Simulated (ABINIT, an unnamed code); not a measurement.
# CsBr (Pm-3m): Raman and infrared activity, part 2 of 2

Which lines does CsBr (Pm-3m) show in Raman and infrared spectra?

ABINIT 10.8.3; DFT LDA, scalar-relativistic, plane waves, PseudoDojo norm-conserving pseudopotentials.

So far. Step 3 (Ground state): The cell stands at -0.26 GPa: the relaxation ran with a smoothed and higher cutoff and on another k mesh. Step 5 (Linear response at Γ): The acoustic modes at Γ come out as far as 0.1 cm⁻¹ from zero, where they should vanish, a small numerical error; the Born charges miss their sum rule by 1.8e-4 e, which is good. The relaxed cell has a = 4.138 Å (conventional setting).

The database entry behind the starting cell differs from later determinations by our own check (0.1 to 0.3 % short, probably kX units), so it need not match the best structure at ambient conditions.

### 6. Modes with the sum rule

anaddb reads the merged derivatives, imposes the acoustic sum rule and charge neutrality, and adds the LO-TO term along chosen directions.

File anaddb.abi:

```
ddb_filepath "gamma_DDB"
output_file "anaddb.abo"
outdata_prefix "anaddb"
asr 1
chneut 1
enunit 2
eivec 1
nph1l 1
qph1l 0.0 0.0 0.0 1.0
dieflag 1
nph2l 3
qph2l 
    1.0 0.0 0.0 0.0
    0.0 0.0 1.0 0.0
    1.0 1.0 1.0 0.0
nlflag 1
ramansr 1
alphon 1
prtmbm 1
```

File mrgddb.in:

```
gamma_DDB
merged
3
dfpt_gammao_DS2_DDB
dfpt_gammao_DS3_DDB
gso_DDB
```

Launch:

```
$ mrgddb < mrgddb.in > mrgddb.log
$ OMP_NUM_THREADS=1 anaddb anaddb.abi > anaddb.log
```

anaddb.abo, the main output file:

```text
[banners, grids, parts of the stress and lines that vanish by symmetry left out]
-outvars_anaddb: echo values of input variables ----------------------

 Flags :
[...]
Dielectric Tensor and Effective Charges
[...]
Effective charge tensors after
[...]
1          1       -0.000000000       -0.000000000       -0.000000000
[...]
1          2       -0.000000000       -0.000000000       -0.000000000
[...]
1          3       -0.000000000       -0.000000000       -0.000000000
[...]
2          1       -0.000000000       -0.000000000       -0.000000000
[...]
2          2       -0.000000000       -0.000000000       -0.000000000
[...]
2          3       -0.000000000       -0.000000000       -0.000000000
[...]
Phonon wavevector (reduced coordinates) :  0.00000  0.00000  0.00000
 Phonon energies in Hartree :
[...]
Phonon energies in meV     :
-  0.000000E+00  0.000000E+00  0.000000E+00  1.006579E+01  1.006579E+01
-  1.006579E+01
 Phonon frequencies in cm-1    :
-  0.000000E+00  0.000000E+00  0.000000E+00  8.118609E+01  8.118609E+01
-  8.118609E+01
 Phonon frequencies in Thz     :
-  0.000000E+00  0.000000E+00  0.000000E+00  2.433898E+00  2.433898E+00
-  2.433898E+00
 Phonon energies in Kelvin  :
-  0.000000E+00  0.000000E+00  0.000000E+00  1.168087E+02  1.168087E+02
-  1.168087E+02
[...]
-  1  0.00000000E+00  0.00000000E+00  1.60555247E-03
-     0.00000000E+00  0.00000000E+00  0.00000000E+00
-  2  0.00000000E+00  0.00000000E+00  1.60555259E-03
-     0.00000000E+00  0.00000000E+00  0.00000000E+00
[...]
-  1  0.00000000E+00  1.60555247E-03  0.00000000E+00
-     0.00000000E+00  0.00000000E+00  0.00000000E+00
-  2  0.00000000E+00  1.60555259E-03  0.00000000E+00
-     0.00000000E+00  0.00000000E+00  0.00000000E+00
[...]
-  1  1.60555247E-03  0.00000000E+00  0.00000000E+00
-     0.00000000E+00  0.00000000E+00  0.00000000E+00
-  2  1.60555259E-03  0.00000000E+00  0.00000000E+00
-     0.00000000E+00  0.00000000E+00  0.00000000E+00
[...]
-  1  0.00000000E+00  0.00000000E+00  1.24490851E-03
-     0.00000000E+00  0.00000000E+00  0.00000000E+00
-  2  0.00000000E+00  0.00000000E+00 -2.07067340E-03
-     0.00000000E+00  0.00000000E+00  0.00000000E+00
[...]
-  1  0.00000000E+00  1.24490851E-03  0.00000000E+00
-     0.00000000E+00  0.00000000E+00  0.00000000E+00
-  2  0.00000000E+00 -2.07067340E-03  0.00000000E+00
-     0.00000000E+00  0.00000000E+00  0.00000000E+00
[...]
-  1  1.24490851E-03  0.00000000E+00  0.00000000E+00
-     0.00000000E+00  0.00000000E+00  0.00000000E+00
-  2 -2.07067340E-03  0.00000000E+00  0.00000000E+00
-     0.00000000E+00  0.00000000E+00  0.00000000E+00
[...]
-     1          0.000000     0.000000    -0.000000     0.000000
-     2         -0.000000    -0.000000    -0.000000     0.000000
-     3         -0.000000     0.000000     0.000000     0.000000
-     4          0.000000    -0.000000     1.826258     1.826258
-     5         -0.000000     1.826258     0.000000     1.826258
-     6          1.826258    -0.000000     0.000000     1.826258
[...]
-   1     Real    0.0000E+00  0.0000E+00  0.0000E+00  0.0000E+00  0.0000E+00  0.0000E+00  0.0000E+00
[...]
-   2     Real    0.0000E+00  0.0000E+00  0.0000E+00  0.0000E+00  0.0000E+00  0.0000E+00  0.0000E+00
[...]
-   3     Real    0.0000E+00  0.0000E+00  0.0000E+00  0.0000E+00  0.0000E+00  0.0000E+00  0.0000E+00
[...]
-   4     Real    0.0000E+00  0.0000E+00  1.9469E-05  0.0000E+00  0.0000E+00  0.0000E+00  1.9469E-05
[...]
-   5     Real    0.0000E+00  1.9469E-05  0.0000E+00  0.0000E+00  0.0000E+00  0.0000E+00  1.9469E-05
[...]
-   6     Real    1.9469E-05  0.0000E+00  0.0000E+00  0.0000E+00  0.0000E+00  0.0000E+00  1.9469E-05
[...]
-         0.000000000       0.000000000       0.000000000
-         0.000000000       0.000000000       0.000000000
[...]
Phonon at Gamma, with non-analyticity in the
[...]
Phonon energies in Hartree :
[...]
Phonon energies in meV     :
-  0.000000E+00  0.000000E+00  0.000000E+00  1.006579E+01  1.006579E+01
-  1.460656E+01
 Phonon frequencies in cm-1    :
-  0.000000E+00  0.000000E+00  0.000000E+00  8.118609E+01  8.118609E+01
-  1.178098E+02
 Phonon frequencies in Thz     :
-  0.000000E+00  0.000000E+00  0.000000E+00  2.433898E+00  2.433898E+00
-  3.531850E+00
 Phonon energies in Kelvin  :
-  0.000000E+00  0.000000E+00  0.000000E+00  1.168087E+02  1.168087E+02
-  1.695021E+02
[...]
-  1  0.00000000E+00  0.00000000E+00  1.60555247E-03
[...]
-  2  0.00000000E+00  0.00000000E+00  1.60555259E-03
[...]
Phonon at Gamma, with non-analyticity in the
[...]
Phonon energies in Hartree :
[...]
Phonon energies in meV     :
-  0.000000E+00  0.000000E+00  0.000000E+00  1.006579E+01  1.006579E+01
-  1.460656E+01
 Phonon frequencies in cm-1    :
-  0.000000E+00  0.000000E+00  0.000000E+00  8.118609E+01  8.118609E+01
-  1.178098E+02
 Phonon frequencies in Thz     :
-  0.000000E+00  0.000000E+00  0.000000E+00  2.433898E+00  2.433898E+00
-  3.531850E+00
 Phonon energies in Kelvin  :
-  0.000000E+00  0.000000E+00  0.000000E+00  1.168087E+02  1.168087E+02
-  1.695021E+02
[...]
Phonon at Gamma, with non-analyticity in the
[...]
Phonon energies in Hartree :
[...]
Phonon energies in meV     :
-  0.000000E+00  0.000000E+00  0.000000E+00  1.006579E+01  1.006579E+01
-  1.460656E+01
 Phonon frequencies in cm-1    :
-  0.000000E+00  0.000000E+00  0.000000E+00  8.118609E+01  8.118609E+01
-  1.178098E+02
 Phonon frequencies in Thz     :
-  0.000000E+00  0.000000E+00  0.000000E+00  2.433898E+00  2.433898E+00
-  3.531850E+00
 Phonon energies in Kelvin  :
-  0.000000E+00  0.000000E+00  0.000000E+00  1.168087E+02  1.168087E+02
-  1.695021E+02
[...]
-  1  0.00000000E+00 -1.60555247E-03  0.00000000E+00
[...]
-  2  0.00000000E+00 -1.60555258E-03  0.00000000E+00
[...]
-  1  1.60555247E-03  0.00000000E+00  0.00000000E+00
[...]
-  2  1.60555258E-03  0.00000000E+00  0.00000000E+00
[...]
-  1  1.29545549E-04  8.08332063E-04 -9.37877613E-04
[...]
-  2 -2.15474889E-04 -1.34450981E-03  1.55998470E-03
[...]
-  1  1.00817463E-03 -6.16277050E-04 -3.91897577E-04
[...]
-  2 -1.67691069E-03  1.02506207E-03  6.51848615E-04
[...]
-         0.000000000       0.000000000       0.000000000
-         0.000000000       0.000000000       0.000000000
[...]
-         0.000000000       0.000000000       0.000000000
-         0.000000000       0.000000000       0.000000000
-         0.000000000       0.000000000       0.000000000
[...]
-         0.000000000       0.000000000       0.000000000
-         0.000000000       0.000000000       0.000000000
-         0.000000000       0.000000000       0.000000000
[...]
Direction                     Dielectric constant
[...]
0.00000   0.00000   1.00000      7.12125177
   1.00000   1.00000   1.00000      7.12125177
-
```

Numbers from this step:

| Property | Result |
| --- | --- |
| mean static dielectric constant | 7.121 |
| highest mode moved by the LO-TO term | 117.8 cm⁻¹ |

No LO-TO term; unit eigenvectors of the mass-weighted matrix, from anaddb's displacements. Modes at Γ, with each element's share of the kinetic energy:

```tsv
mode	frequency (cm⁻¹)	symmetry	Cs %	Br %
1	0.0	acoustic	62	38
2	0.0	acoustic	62	38
3	0.0	acoustic	62	38
4	81.2	T1u	38	62
5	81.2	T1u	38	62
6	81.2	T1u	38	62
```

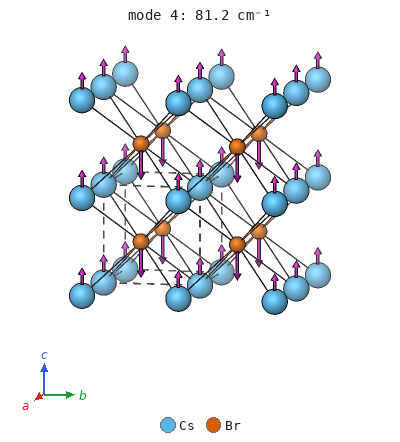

Displacement patterns of mode 4 at Γ; arrows are exaggerated. 2×2×2 cells are drawn. Some periodic images of atoms are drawn too.

Trace of the oscillator strength, degenerate modes summed. Lines of the infrared spectrum (strongest = 100):

```tsv
position (cm⁻¹)	lines merged	IR intensity, relative
81	3	100
```

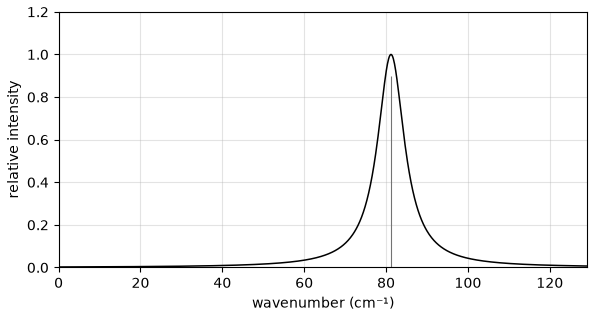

The infrared spectrum, broadened with Lorentzians of width 8 cm⁻¹; bars mark the lines.

Static dielectric tensor (ions relaxed, fixed cell):

```
7.12 0.00 0.00
0.00 7.12 0.00
0.00 0.00 7.12
```

The rule moves no optical mode by more than 0.1 cm⁻¹.

### 7. Cross-check with the unnamed code

The same cell, potentials and cutoff go through another code, on another k mesh. Its k mesh is centred on Γ.

This step: DFT LDA, scalar-relativistic, plane waves, PseudoDojo norm-conserving pseudopotentials (unnamed code).

File input.yaml:

```yaml
crystal:
  lattice:
    - [4.1379906639, 0.0, 0.0]
    - [0.0, 4.1379906639, 0.0]
    - [0.0, 0.0, 4.1379906639]
  atoms:
    - { symbol: Cs, position: [0.0, 0.0, 0.0] }
    - { symbol: Br, position: [0.5, 0.5, 0.5] }
kpoints:
  mp_grid: { grid: [6, 6, 6] }
hamiltonian:
  xc: lda
  pseudopotentials: { kind: nc, accuracy: standard }
scf:
  occupations: { method: fixed }
output:
  eigenvalues: true
basis:
  ecutwfc: 489.805
phonons:
  method: dfpt
  dielectric: true
  rigid_motions: translations
  raman: true
```

Launch:

```
$ dft run input.yaml --threads 2 --pin off --max-ram 4096MiB --backend cpu --events-out ev --progress --plain --runs-dir out
```

The log of the run:

```text
Warning: basis.ecutwfc = 489.805 eV is below the records' recommended 653.07327 eV, and the density's cutoff is lower with it unless basis.ecutrho_ratio is high enough to keep the records' density cutoff: compare with a run at a higher cutoff
Engine: dft, aarch64-unknown-linux-gnu
Pseudopotentials: kind: nc
Pseudopotential: Cs, nc, valence charge 9, recommended cutoff 653.07327 eV (normal), Cs.nc.paw (PseudoDojo's, or run here from an input of PseudoDojo's; its table is named by hamiltonian.pseudopotentials.accuracy)
Pseudopotential: Br, nc, valence charge 7, recommended cutoff 598.650497 eV (normal), Br.nc.paw (PseudoDojo's, or run here from an input of PseudoDojo's; its table is named by hamiltonian.pseudopotentials.accuracy)
Functional definition: SPW92
  exchange = slater_x
  correlation = pw_c
Crystal: 2 atoms, lattice volume = 70.855 Å³
Basis set: ecut = 489.805 eV, 1743 PW (Γ), exchange–correlation on 60×60×60 points (8 copies of the dense FFT grid, shifted against one another)
Bands: 12, of which v1, the nominal top of the filled ones, is band 8 counted from 1 (7 counted from 0)
Symmetry: 48 space group operations
k-points: 40 of 216 (irreducible under 8 space group operations, time reversal used)
Non-local potential: Cs, projectors of the file, l = 0: 2, l = 1: 2, l = 2: 2, l = 3: 2
Non-local potential: Br, projectors of the file, l = 0: 2, l = 1: 2, l = 2: 2
Initial density: superposition of atomic densities (chi_scale 0.1, normalization cell, long waves kept (reshape's long-wave potential 0.00 eV rms))
Initial wavefunctions: pseudopotential atomic-orbital guess
Functional: x = slater, c = lda
SCF iter   1: F=—  HF=-1071.438457 eV  |F-HF|=—  |Δ(HF+E_count)|=         —  Δρ=2.92e-2  dr2=1.34e0  ethr=3.10e-3  ⟨swp⟩=5.8  Hψ=2827  notcnv=0  defer=66
preconditioner: auto → none  [insulator: Δε(μ)=3.288 eV  Ē_g=11.477 eV  n_scr=6 (ndim 8)  ℏωp=16.5 eV  f_vac=0.000  ε∞_Penn≈3.1]
SCF iter   2: F=—  HF=-1070.923118 eV  |F-HF|=—  |Δ(HF+E_count)|=   5.15e-1  Δρ=7.11e-3  dr2=5.73e-2  ethr=3.10e-3  ⟨swp⟩=3.0  Hψ=1293  notcnv=0  defer=68
SCF iter   3: F=—  HF=-1070.907411 eV  |F-HF|=—  |Δ(HF+E_count)|=   1.57e-2  Δρ=2.33e-3  dr2=4.35e-3  ethr=3.58e-4  ⟨swp⟩=2.3  Hψ=1012  notcnv=0  defer=77
SCF iter   4: F=—  HF=-1070.907334 eV  |F-HF|=—  |Δ(HF+E_count)|=   7.72e-5  Δρ=4.62e-4  dr2=1.06e-4  ethr=2.72e-5  ⟨swp⟩=3.0  Hψ=877  notcnv=0  defer=78
SCF iter   5: F=—  HF=-1070.907367 eV  |F-HF|=—  |Δ(HF+E_count)|=   3.31e-5  Δρ=2.59e-5  dr2=8.34e-7  ethr=6.63e-7  ⟨swp⟩=1.4  Hψ=593  notcnv=0  defer=69
SCF iter   6: F=—  HF=-1070.907368 eV  |F-HF|=—  |Δ(HF+E_count)|=   7.93e-7  Δρ=8.07e-6  dr2=6.31e-8  ethr=5.22e-9  ⟨swp⟩=2.0  Hψ=722  notcnv=0  defer=39
SCF iter   7: F=—  HF=-1070.907368 eV  |F-HF|=—  |Δ(HF+E_count)|=   5.33e-9  Δρ=1.57e-6  dr2=2.60e-9  ethr=3.94e-10  ⟨swp⟩=2.4  Hψ=780  notcnv=0  defer=39
SCF iter   8: F=—  HF=-1070.907368 eV  |F-HF|=—  |Δ(HF+E_count)|=   1.02e-9  Δρ=3.46e-7  dr2=1.70e-10  ethr=1.63e-11  ⟨swp⟩=2.2  Hψ=746  notcnv=0  defer=39
SCF iter   9: F=-1070.907368 eV  HF=-1070.907368 eV  |F-HF|=4.77e-12  |Δ(HF+E_count)|=  4.50e-11  Δρ=6.01e-8  dr2=5.97e-12  ethr=1.00e-12  ⟨swp⟩=10.5  Hψ=3779  notcnv=0
SCF 1 converged in 9 iterations: F = -1070.907368 eV  dr2 = 5.97e-12
DFPT response loops at Γ: preconditioner auto → none (the input reference at scf.mixing.eps_inf says where Resta's filter doesn't serve); β = 0.50; Broyden in place of MSR1
── the response to a field inside a basis, on 8×8×8 k-points: an SCF that follows is theirs, and a resumed run solves both again ──
Bands: 9, of which v1, the nominal top of the filled ones, is band 8 counted from 1 (7 counted from 0)
k-points: 20 of 512
Initial density: handed on by an earlier stage of this run
Initial wavefunctions: pseudopotential atomic-orbital guess (no wavefunctions were taken with the density)
Eigensolver: Dense (20 Hₖ)
SCF iter   1: F=—  HF=-1070.913448 eV  |F-HF|=—  |Δ(HF+E_count)|=         —  Δρ=3.48e-4  dr2=1.12e-5  ethr=1.00e-1
preconditioner: auto → none  [insulator: Δε(μ)=4.785 eV  Ē_g=10.800 eV  n_scr=6 (ndim 8)  ℏωp=16.5 eV  f_vac=0.000  ε∞_Penn≈3.3]
SCF iter   2: F=—  HF=-1070.913454 eV  |F-HF|=—  |Δ(HF+E_count)|=   6.08e-6  Δρ=1.70e-4  dr2=2.31e-6  ethr=7.00e-8
SCF iter   3: F=—  HF=-1070.913456 eV  |F-HF|=—  |Δ(HF+E_count)|=   2.42e-6  Δρ=3.31e-5  dr2=2.78e-7  ethr=1.44e-8
SCF iter   4: F=—  HF=-1070.913456 eV  |F-HF|=—  |Δ(HF+E_count)|=   6.22e-9  Δρ=1.82e-6  dr2=6.65e-10  ethr=1.74e-9
SCF iter   5: F=-1070.913456 eV  HF=-1070.913456 eV  |F-HF|=2.73e-12  |Δ(HF+E_count)|=  1.82e-10  Δρ=3.43e-7  dr2=3.30e-11  ethr=4.15e-12
SCF 1 converged in 5 iterations: F = -1070.913456 eV  dr2 = 3.30e-11
DFPT response loops at Γ: mixed as the last ones told, above
DFPT response loops at Γ: mixed as the last ones told, above
SCF converged after 9 iterations
Free energy (F): -1070.907368 eV
Harris-Foulkes:  -1070.907368 eV  (|F-HF|=4.77e-12)
Internal energy: -1070.907368 eV  (E = F + TS)
E sigma→0 (E₀):  -1070.907368 eV
Fermi energy:    3.819853 eV
--- Per-component energies (eV) ---
  E_band       = -45.932864
  E_kinetic    = 261.484896
  E_local      = -447.164067  (includes V_loc(G=0)·N_el)
  E_nonlocal   = 154.754901
  E_hartree    = 106.891926
  E_xc         = -329.293803
  E_vxc        = -228.792428  (∫ρ·V_xc dr)
  E_ewald      = -817.581221
  E_smearing   = -0.000000  (= −TS)
  E_closure    = -0.000000  (closes the sum)
  Σ components = -1070.907368   (vs F -1070.907368, Δ=0.00e0)
--- Band table (eV; the first three rows and the last of 40) ---
  k-point 0: bands = [... 4 lower, -2.3578, 3.8199, 3.8199, 3.8199, 8.3497, 8.3497, 8.3738, 13.2056]
  k-point 1: bands = [... 4 lower, -2.3173, 3.2921, 3.7401, 3.7401, 8.5459, 9.0632, 9.1482, 13.0086]
  k-point 2: bands = [... 4 lower, -2.2329, 2.4913, 3.5754, 3.5754, 9.0783, 10.5828, 10.7801, 12.5696]
  k-point 39: bands = [... 4 lower, -2.9007, 2.2828, 2.2828, 2.2828, 12.5225, 12.5225, 12.5225, 13.2494]
--- Phonons (Γ-DFPT): 2 representative perturbations + reference, on 40 of 216 k-points (Σ response iterations 6) ---
  k mesh reduced under 8 symmetry operations, with k and −k counted as one. Each operation leaves every solved perturbation unchanged. A smaller set is not considered because the run solves the response to a homogeneous field
  ASR residual: 2.476e-5 → 0.000e0 eV/Å²; symmetrization residual: 6.378e-6 eV/Å²
  ASR residual per site (eV/Å²): 2.95e-6 2.48e-5
  Γ frequencies (cm⁻¹): 0.00 0.00 0.00 81.16 81.16 81.16
  ε∞ (high-frequency dielectric tensor):
        3.383871     0.000000     0.000000
        0.000000     3.383871     0.000000
        0.000000     0.000000     3.383871
  ε⁰ (static dielectric tensor: ions relaxed, cell fixed):
        7.126425     0.000000     0.000000
        0.000000     7.126425     0.000000
        0.000000     0.000000     7.126425
  ε⁰ − ε∞ (ionic part):
        3.742554     0.000000     0.000000
        0.000000     3.742554     0.000000
        0.000000     0.000000     3.742554
  softest optical mode at Γ: 81.16 cm⁻¹; the repairs (sum rule, projections) moved no ω² at Γ by more than (0.46 cm⁻¹)²
  Born effective charges Z* (e; rows j = field, columns β = displacement):
    site 0:
         1.33102    0.00000    0.00000
        -0.00000    1.33102   -0.00000
         0.00000   -0.00000    1.33102
    site 1:
        -1.33102   -0.00000    0.00000
         0.00000   -1.33102    0.00000
         0.00000    0.00000   -1.33102
  Z* charge neutrality: 1.319e-5 e pre-enforcement
  solved inside a basis spanned on kpoints, on 8×8×8 k-points: ε∞ is read to err by 7.7e-3, Z* by 1.0e-2 e (field_mesh: kpoints solves on kpoints); Z* is corrected for what the basis lacks
  Raman tensors (in the event stream and the table raman_tensors.tsv): an entry may err by 3.3e-3 Å², one of the second-order susceptibility by 7.6e-20 pm/V (basis, points and sum rule); their sum over the sites missed zero by 7.623e-21 Å² ahead of its enforcement
  optical modes at Γ without the LO–TO term, one row a degenerate level:
      ω (cm⁻¹)  modes    IR ((D/Å)²/amu)  static Raman (Å⁴/amu)  depolarisation
         81.16      3             2.4572                 0.0000               —
  optical modes at Γ + LO–TO along q̂ = [1.0000, 0.0000, 0.0000]:
      ω (cm⁻¹)  modes    IR ((D/Å)²/amu)  static Raman (Å⁴/amu)  depolarisation
         81.16      2             1.6381                 0.0000               —
        117.79      1             0.8191                 0.0000               —
  optical modes at Γ + LO–TO along q̂ = [0.0000, 1.0000, 0.0000]:
      ω (cm⁻¹)  modes    IR ((D/Å)²/amu)  static Raman (Å⁴/amu)  depolarisation
         81.16      2             1.6381                 0.0000               —
        117.79      1             0.8191                 0.0000               —
  optical modes at Γ + LO–TO along q̂ = [0.0000, 0.0000, 1.0000]:
      ω (cm⁻¹)  modes    IR ((D/Å)²/amu)  static Raman (Å⁴/amu)  depolarisation
         81.16      2             1.6381                 0.0000               —
        117.79      1             0.8191                 0.0000               —
```

It took 75 s on 2 threads; peak memory 0.54 GiB; 2.5 min of CPU time.

Numbers from this step:

| Property | Result |
| --- | --- |
| sum-rule residual before enforcement | 2.48e-5 eV/Å² |
| miss of the charge sum rule | 1.32e-5 e |
| estimated error of the dielectric tensor | 0.007661 |
| estimated error of the Born charges | 0.01000 e |
| highest optical zone-centre mode (no LO-TO term) | 81.16 cm⁻¹ |
| lowest optical zone-centre mode | 81.16 cm⁻¹ |
| mean high-frequency dielectric constant | 3.384 |
| mean static dielectric constant | 7.126 |

Transverse modes. Lines of the infrared spectrum (strongest = 100):

```tsv
position (cm⁻¹)	label	IR intensity ((D/Å)²/amu), degenerate modes summed, relative
81	T1u	100
```

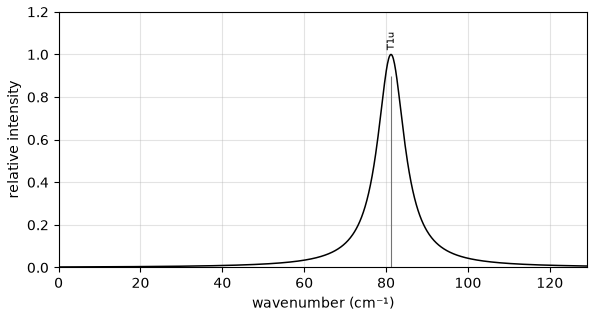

The infrared spectrum, broadened with Lorentzians of width 8 cm⁻¹; bars mark the lines.

### 8. Side by side: ABINIT PseudoDojo and the unnamed code, PseudoDojo

Worked out from the results:

```
root-mean-square difference : 0.03 cm⁻¹
largest difference          : 0.03 cm⁻¹
```

Frequencies side by side, by row:

```tsv
q (reciprocal lattice)	mode	ABINIT PseudoDojo (cm⁻¹)	unnamed code, PseudoDojo (cm⁻¹)
0 0 0	1	0	0
0 0 0	2	0	0
0 0 0	3	0	0
0 0 0	4	81.19	81.16
0 0 0	5	81.19	81.16
0 0 0	6	81.19	81.16
```

The two runs side by side. Further quantities:

```tsv
quantity	ABINIT PseudoDojo	unnamed code, PseudoDojo
mean ε∞	3.382	3.384
largest Born charge in size (e; the first before, the second after the charge sum rule)	1.331	1.331
summed IR intensity ((D/Å)²/amu)	2.456	2.457
summed Raman activity (Å⁴/amu)	0	0
```

At the zone centre the largest difference (acoustic modes at Γ apart) is 0.04 % of the highest mode.

### 9. Summary of results

* space group after relaxation: Pm-3m
* volume per atom: 35.4 Å³
* highest optical zone-centre mode (no LO-TO term): 81.2 cm⁻¹
* highest mode moved by the LO-TO term: 117.8 cm⁻¹
* mean high-frequency dielectric constant: 3.38
* largest Born charge in size (third of the trace): 1.33 e
* mean static dielectric constant: 7.12
* imaginary optical modes at the zone centre (no q mesh in this session): none
* largest difference from the unnamed code, PseudoDojo: 0.03 cm⁻¹

**Reading.** No mode is Raman active in this structure; the strongest infrared line lies at 81 cm⁻¹. At the LDA level the optical modes of CsBr (Pm-3m) at the zone centre (no LO-TO term) lie at 81 cm⁻¹. Along the directions run, the highest mode that the macroscopic field moves lies at 118 cm⁻¹. Lattice motion raises the mean dielectric constant from 3.382 to 7.121. The Born charge of Br is -1.331 e against a formal charge of -1, somewhat above it. The Lyddane-Sachs-Teller relation holds: (ωLO/ωTO)² is 2.11 and ε₀/ε∞ is 2.11. ABINIT PseudoDojo and the unnamed code, PseudoDojo agree to 0.03 cm⁻¹ (0.04 % of the highest mode compared) on all solved modes but the acoustic ones at Γ, without the LO-TO term. These are harmonic frequencies at zero temperature: anharmonic shifts and linewidths and thermal expansion are left out. Spin-orbit coupling is left out, which can matter for the heavy elements here. The unnamed code warns that the cutoff lies 25 % under the one recommended for these files; agreement at one cutoff is not convergence.

[Host names and launcher messages were left out of these logs when they were recorded.]

[Logs are printed without paths, hosts, clocks, repeated set-up lines and the standing remarks that a program may print on its own settings, such as how far it seeks lower states.]

[Hosts, paths, dates, database ids (printed as entryN), source tags and the programs' standing remarks are cut or masked in the printed files.]
